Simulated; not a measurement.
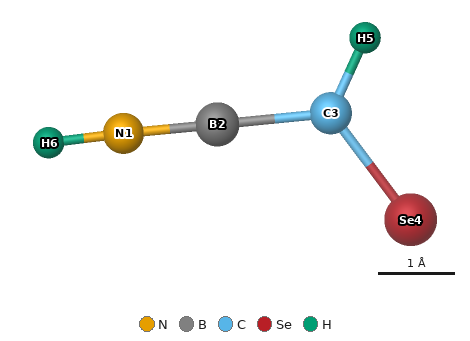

Fig. 1: The structure as given in the input (ball-and-stick view, seen on its broad side; atoms are numbered from 1 in the order of the input). Bond lengths as drawn: B–C 1.52 Å, B–N 1.26 Å, C–H 1.11 Å, C–Se 1.78 Å and H–N 1.01 Å.

**Geometry relaxation, with input and output: CH2BNSe**

The run: geometry relaxation of CH2BNSe. Method and program: RKS PBE0-D4/def2-TZVP.

Figures and captions count atoms from 1; the log counts them from 0 in places.

What the program printed
```
Functional definition: PBE0
  name "PBE0"
  cite "Adamo & Barone, J. Chem. Phys. 110, 6158 (1999) doi:10.1063/1.478522"
  cite "Perdew, Burke & Ernzerhof, Phys. Rev. Lett. 77, 3865 (1996) doi:10.1103/PhysRevLett.77.3865"
  parent pbe
  parameter a = 0.25
  parameter kappa = 0.804
  parameter beta = 0.06672455060314922
  exchange = (1 - a)*pbe_x(kappa = kappa, mu = beta*pi^2/3) + a*exact_x
  correlation = pbe_c(beta = beta)
1004 factors; their error is unknown
mean field evaluation 1: about -68560.9589 eV, gradient 7.5e1 eV
mean field evaluation 2: about -68516.7807 eV, gradient 1.3e2 eV
mean field evaluation 4: about -68572.3133 eV, gradient 2.3e1 eV
mean field evaluation 8: about -68573.6748 eV, gradient 1.4e-1 eV
mean field evaluation 16: about -68574.0938 eV, gradient 4.0e-3 eV
mean field -68574.09384311 eV, -2520.0514675441 hartree, gradient 3.5e-5 eV, S^2 0.000000; 0 other end points of the search recorded, 0 dependent functions left out
the calculation of the forces begins
reference -68574.09386954 eV, -2520.0514685154 hartree; 27, 27 occupied and 126, 126 virtual orbitals, 1004 factors
relax step   1: F+E_penalty+E_count = -68574.20159352 eV  Δ(F+E_penalty+E_count) = +0.000e0 eV  max|allowed force component| = 1.273e0 eV/Å  Δτ_max = 0.0000 Å  (32 SCF iters, accepted)
these checks for a lower state are left out or cut short: starts, cluster_reference, orbital_swaps, neighbouring_geometries, increment
1004 factors; their error is unknown
mean field -68574.13081652 eV, -2520.0528262919 hartree, gradient 1.4e-5 eV, S^2 0.000000; 0 other end points of the search recorded, 0 dependent functions left out
the calculation of the forces begins
reference -68574.13084284 eV, -2520.0528272589 hartree; 27, 27 occupied and 126, 126 virtual orbitals, 1004 factors
relax step   2: F+E_penalty+E_count = -68574.23920380 eV  Δ(F+E_penalty+E_count) = -3.761e-2 eV  max|allowed force component| = 2.031e-1 eV/Å  Δτ_max = 0.0255 Å  (36 SCF iters, accepted)
these checks for a lower state are left out or cut short: starts, cluster_reference, orbital_swaps, neighbouring_geometries, increment
1004 factors; their error is unknown
mean field evaluation 32: about -68574.0773 eV, gradient 9.8e-3 eV
mean field -68574.07731618 eV, -2520.0508601904 hartree, gradient 7.4e-5 eV, S^2 0.000000; 0 other end points of the search recorded, 0 dependent functions left out
the calculation of the forces begins
reference -68574.07734262 eV, -2520.0508611623 hartree; 27, 27 occupied and 126, 126 virtual orbitals, 1004 factors
relax step   3: F+E_penalty+E_count = -68574.18584101 eV  Δ(F+E_penalty+E_count) = +5.336e-2 eV  max|allowed force component| = 8.721e-1 eV/Å  Δτ_max = 0.0998 Å  (35 SCF iters, rejected (line search))
these checks for a lower state are left out or cut short: starts, cluster_reference, orbital_swaps, neighbouring_geometries, increment
1004 factors; their error is unknown
mean field -68574.13158313 eV, -2520.0528544641 hartree, gradient 1.1e-5 eV, S^2 0.000000; 0 other end points of the search recorded, 0 dependent functions left out
the calculation of the forces begins
reference -68574.13160945 eV, -2520.0528554316 hartree; 27, 27 occupied and 126, 126 virtual orbitals, 1004 factors
relax step   4: F+E_penalty+E_count = -68574.23982913 eV  Δ(F+E_penalty+E_count) = -6.253e-4 eV  max|allowed force component| = 1.440e-1 eV/Å  Δτ_max = 0.0108 Å  (36 SCF iters, accepted)
these checks for a lower state are left out or cut short: starts, cluster_reference, orbital_swaps, neighbouring_geometries, increment
1004 factors; their error is unknown
mean field -68574.13188577 eV, -2520.0528655859 hartree, gradient 2.7e-5 eV, S^2 0.000000; 0 other end points of the search recorded, 0 dependent functions left out
the calculation of the forces begins
reference -68574.13191208 eV, -2520.0528665529 hartree; 27, 27 occupied and 126, 126 virtual orbitals, 1004 factors
relax step   5: F+E_penalty+E_count = -68574.24023427 eV  Δ(F+E_penalty+E_count) = -4.051e-4 eV  max|allowed force component| = 7.501e-2 eV/Å  Δτ_max = 0.0127 Å  (37 SCF iters, accepted)
these checks for a lower state are left out or cut short: starts, cluster_reference, orbital_swaps, neighbouring_geometries, increment
1004 factors; their error is unknown
mean field -68574.13192023 eV, -2520.0528668525 hartree, gradient 1.0e-5 eV, S^2 0.000000; 0 other end points of the search recorded, 0 dependent functions left out
the calculation of the forces begins
reference -68574.13194655 eV, -2520.0528678197 hartree; 27, 27 occupied and 126, 126 virtual orbitals, 1004 factors
relax step   6: F+E_penalty+E_count = -68574.24025233 eV  Δ(F+E_penalty+E_count) = -1.807e-5 eV  max|allowed force component| = 8.181e-2 eV/Å  Δτ_max = 0.0031 Å  (37 SCF iters, accepted)
these checks for a lower state are left out or cut short: starts, cluster_reference, orbital_swaps, neighbouring_geometries, increment
1004 factors; their error is unknown
mean field -68574.12553043 eV, -2520.0526320314 hartree, gradient 7.3e-6 eV, S^2 0.000000; 0 other end points of the search recorded, 0 dependent functions left out
the calculation of the forces begins
reference -68574.12555668 eV, -2520.0526329961 hartree; 27, 27 occupied and 126, 126 virtual orbitals, 1004 factors
relax step   7: F+E_penalty+E_count = -68574.23442766 eV  Δ(F+E_penalty+E_count) = +5.825e-3 eV  max|allowed force component| = 4.031e-1 eV/Å  Δτ_max = 0.0321 Å  (38 SCF iters, rejected (line search))
these checks for a lower state are left out or cut short: starts, cluster_reference, orbital_swaps, neighbouring_geometries, increment
1004 factors; their error is unknown
mean field evaluation 64: about -68573.7139 eV, gradient 3.8e-3 eV
mean field -68574.13270561 eV, -2520.0528957147 hartree, gradient 2.2e-5 eV, S^2 0.000000; 0 other end points of the search recorded, 0 dependent functions left out
the calculation of the forces begins
reference -68574.13273192 eV, -2520.0528966813 hartree; 27, 27 occupied and 126, 126 virtual orbitals, 1004 factors
relax step   8: F+E_penalty+E_count = -68574.24116007 eV  Δ(F+E_penalty+E_count) = -9.077e-4 eV  max|allowed force component| = 5.533e-3 eV/Å  Δτ_max = 0.0110 Å  (37 SCF iters, accepted)
these checks for a lower state are left out or cut short: starts, cluster_reference, orbital_swaps, neighbouring_geometries, increment
1004 factors; their error is unknown
mean field -68574.13272920 eV, -2520.0528965815 hartree, gradient 1.0e-5 eV, S^2 0.000000; 0 other end points of the search recorded, 0 dependent functions left out
the calculation of the forces begins
reference -68574.13275550 eV, -2520.0528975482 hartree; 27, 27 occupied and 126, 126 virtual orbitals, 1004 factors
relax step   9: F+E_penalty+E_count = -68574.24117004 eV  Δ(F+E_penalty+E_count) = -9.976e-6 eV  max|allowed force component| = 2.131e-3 eV/Å  Δτ_max = 0.0021 Å  (37 SCF iters, accepted)
1004 factors; their error is unknown
mean field evaluation 96: about -68574.1327 eV, gradient 2.8e-2 eV
```

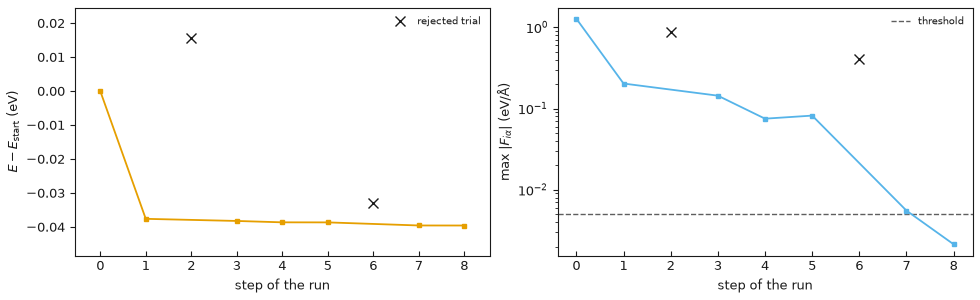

Fig. 2: Progress of the relaxation, step by step (the first geometry is step 0 here and step 1 in the log).

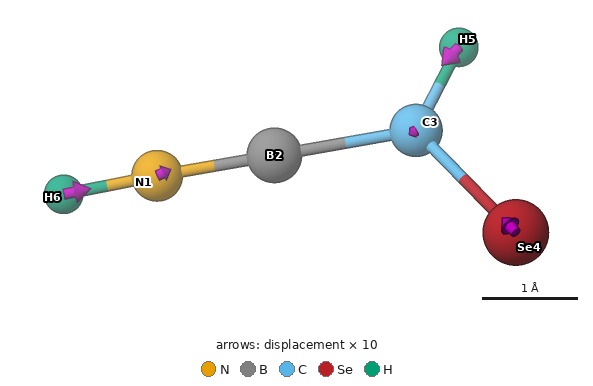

Fig. 3: The starting structure with the displacements as pink arrows, magnified 10 times (ball-and-stick view, seen at a tilt). The two geometries are laid on each other by the best rigid fit. H6 moves most after the best rigid fit: 0.030 Å. By element the largest moves are H 0.030 Å, Se 0.027 Å, N 0.017 Å, C 0.010 Å, B 0.006 Å. Among the contacts that change: C3–Se4 1.783 → 1.757 Å, N1–B2 1.257 → 1.238 Å, C3–H5 1.108 → 1.089 Å, N1–H6 1.005 → 0.992 Å. The energy falls by 0.040 eV in 8 geometry steps. The largest force component goes from 1.3 to 0.0021 eV/Å. The line search rejected the trial steps at points 2, 6 (counted from 0) and went back. (Atoms are counted from 1 in the order of the input.)

```
mean field -68574.13272920 eV, -2520.0528965815 hartree, gradient 1.0e-5 eV, S^2 0.000000; 1 other end points of the search recorded, 0 dependent functions left out
the calculation of the forces begins
reference -68574.13275550 eV, -2520.0528975482 hartree; 27, 27 occupied and 126, 126 virtual orbitals, 1004 factors
Total energy: -68574.24119635 eV, -2520.0568826756 hartree
Atom 0 at    -0.402298     0.897776    -0.228728 Å, force    -0.000395     0.001143     0.000051 eV/Å
Atom 1 at     0.030692    -0.256508    -0.120844 Å, force     0.000771    -0.002115     0.000105 eV/Å
Atom 2 at     0.573200    -1.663594     0.022485 Å, force    -0.000028    -0.002131    -0.000318 eV/Å
Atom 3 at    -0.144831    -3.017580    -0.837627 Å, force    -0.000924     0.000939    -0.000592 eV/Å
Atom 4 at     1.427396    -1.847704     0.671646 Å, force     0.000680     0.001996     0.000890 eV/Å
Atom 5 at    -0.777972     1.808453    -0.341132 Å, force    -0.000104     0.000168    -0.000135 eV/Å
Dipole moment:     0.102732     0.158955     0.115863 e Å
```

Trajectory as extended XYZ (Å, eV, eV/Å), 9 frames, from step=1 to step=9
```
6
Properties=species:S:1:pos:R:3:forces:R:3 step=1 energy=-68574.20159
N    -0.4119    0.9110   -0.2335    0.3361  -0.8585   0.0924
B     0.0355   -0.2584   -0.1169   -0.5241   1.2730  -0.1586
C     0.5794   -1.6701    0.0260    0.0971  -0.5236  -0.0297
Se   -0.1566   -3.0374   -0.8508    0.3561   0.6488   0.4214
H     1.4493   -1.8604    0.6859   -0.5149   0.0867  -0.3962
H    -0.7896    1.8362   -0.3448    0.2497  -0.6264   0.0707
6
Properties=species:S:1:pos:R:3:forces:R:3 step=2 energy=-68574.23920
N    -0.4071    0.8975   -0.2325    0.0253  -0.0414   0.0118
B     0.0324   -0.2561   -0.1179   -0.0698   0.1538  -0.0162
C     0.5751   -1.6631    0.0267    0.0369  -0.2031  -0.0381
Se   -0.1501   -3.0174   -0.8425    0.1041   0.1902   0.1302
H     1.4356   -1.8527    0.6746   -0.1467   0.0334  -0.1003
H    -0.7798    1.8127   -0.3427    0.0502  -0.1329   0.0126
6
Properties=species:S:1:pos:R:3:forces:R:3 step=3 energy=-68574.18584 accepted=F
N    -0.4064    0.8948   -0.2312   -0.0097   0.0202   0.0230
B     0.0581   -0.2492   -0.1520    0.2133   0.0245  -0.2666
C     0.6352   -1.6465   -0.0512   -0.3825  -0.3080   0.8721
Se   -0.1711   -3.0192   -0.8071    0.1801   0.1181  -0.1410
H     1.3893   -1.8606    0.7207    0.0119   0.1449  -0.4963
H    -0.7989    1.8015   -0.3134   -0.0132   0.0003   0.0088
6
Properties=species:S:1:pos:R:3:forces:R:3 step=4 energy=-68574.23983
N    -0.4059    0.8999   -0.2314    0.0018  -0.0016   0.0007
B     0.0279   -0.2558   -0.1227    0.0020  -0.0033   0.0097
C     0.5735   -1.6668    0.0240   -0.0758  -0.0046  -0.0817
Se   -0.1441   -3.0258   -0.8393    0.0772   0.1440   0.0970
H     1.4307   -1.8474    0.6732   -0.0551   0.0023  -0.0364
H    -0.7759    1.8167   -0.3379    0.0500  -0.1367   0.0107
6
Properties=species:S:1:pos:R:3:forces:R:3 step=5 energy=-68574.24023
N    -0.4050    0.8981   -0.2312    0.0156  -0.0350   0.0069
B     0.0314   -0.2560   -0.1278    0.0228   0.0123  -0.0236
C     0.5796   -1.6629    0.0135   -0.0750  -0.0419   0.0615
Se   -0.1463   -3.0238   -0.8343    0.0542   0.0744   0.0248
H     1.4235   -1.8465    0.6790   -0.0203   0.0110  -0.0682
H    -0.7770    1.8119   -0.3334    0.0027  -0.0208  -0.0014
6
Properties=species:S:1:pos:R:3:forces:R:3 step=6 energy=-68574.24025
N    -0.4038    0.8987   -0.2300    0.0282  -0.0596   0.0117
B     0.0336   -0.2550   -0.1258   -0.0024   0.0163  -0.0428
C     0.5787   -1.6631    0.0129   -0.0666  -0.0395   0.0675
Se   -0.1466   -3.0245   -0.8344    0.0534   0.0818   0.0259
H     1.4228   -1.8458    0.6779   -0.0094  -0.0009  -0.0611
H    -0.7784    1.8106   -0.3349   -0.0031   0.0019  -0.0012
6
Properties=species:S:1:pos:R:3:forces:R:3 step=7 energy=-68574.23443 accepted=F
N    -0.4056    0.8878   -0.2341    0.0245  -0.0094   0.0115
B     0.0293   -0.2618   -0.1138   -0.0912   0.1538   0.0477
C     0.5621   -1.6561    0.0393    0.4031  -0.3855   0.0126
Se   -0.1471   -2.9987   -0.8454   -0.0421  -0.0492   0.0130
H     1.4386   -1.8476    0.6657   -0.1945   0.0493  -0.0480
H    -0.7711    1.7972   -0.3459   -0.0999   0.2410  -0.0367
6
Properties=species:S:1:pos:R:3:forces:R:3 step=8 energy=-68574.24116
N    -0.4036    0.8969   -0.2302    0.0055  -0.0042   0.0035
B     0.0309   -0.2569   -0.1215   -0.0049   0.0050  -0.0016
C     0.5734   -1.6638    0.0224   -0.0037   0.0048  -0.0016
Se   -0.1451   -3.0176   -0.8376    0.0021  -0.0010   0.0011
H     1.4273   -1.8466    0.6722    0.0030  -0.0053   0.0007
H    -0.7768    1.8089   -0.3395   -0.0020   0.0006  -0.0022
6
Properties=species:S:1:pos:R:3:forces:R:3 step=9 energy=-68574.24117
N    -0.4023    0.8978   -0.2287   -0.0004   0.0011   0.0001
B     0.0307   -0.2565   -0.1208    0.0008  -0.0021   0.0001
C     0.5732   -1.6636    0.0225    0.0000  -0.0021  -0.0003
Se   -0.1448   -3.0176   -0.8376   -0.0009   0.0009  -0.0006
H     1.4274   -1.8477    0.6716    0.0007   0.0020   0.0009
H    -0.7780    1.8085   -0.3411   -0.0001   0.0002  -0.0001
```

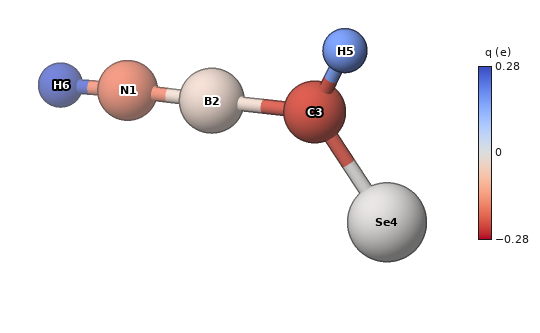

Fig. 4: Mulliken charges, as the colour of each atom (ball-and-stick view, seen at a tilt; atoms are numbered from 1 in the order of the input). By element: N −0.18, B −0.03, C −0.23, Se 0.00 and H +0.17 to +0.27 e.

This output came from the following input.

Input
```yaml
crystal:
  periodic: [false, false, false]
  atoms:
    - {symbol: N, position_ang: [-0.411864, 0.910977, -0.233522]}
    - {symbol: B, position_ang: [0.035512, -0.258390, -0.116946]}
    - {symbol: C, position_ang: [0.579351, -1.670099, 0.025955]}
    - {symbol: Se, position_ang: [-0.156590, -3.037446, -0.850814]}
    - {symbol: H, position_ang: [1.449350, -1.860364, 0.685887]}
    - {symbol: H, position_ang: [-0.789572, 1.836166, -0.344760]}
basis:
  gaussian: {orbitals: def2-TZVP}
hamiltonian: {xc: pbe0, dispersion: d4}
relax: {f_tol: 0.005, max_steps: 200}
```

Run as:
```bash
dft run in.yaml --threads 2 --pin off --events-out ev --progress --plain --max-ram 4352MiB
```

Results in brief

| quantity | value |
| --- | --- |
| outcome | converged |
| total energy | −68574.2412 eV |
| mean-field energy | −68574.1328 eV |
| dispersion energy | −0.1084 eV |
| SCF solution under orbital rotations | stable |
| largest force (length of the vector) at the end | 0.002 eV/Å |
| dipole moment | 1.07 D |
| hardware | 2 threads of Arm Neoverse V2, 23 GiB of memory available, shared host |
| wall time | 28 s (CPU time 54 s) |
| peak memory | 0.32 GiB |
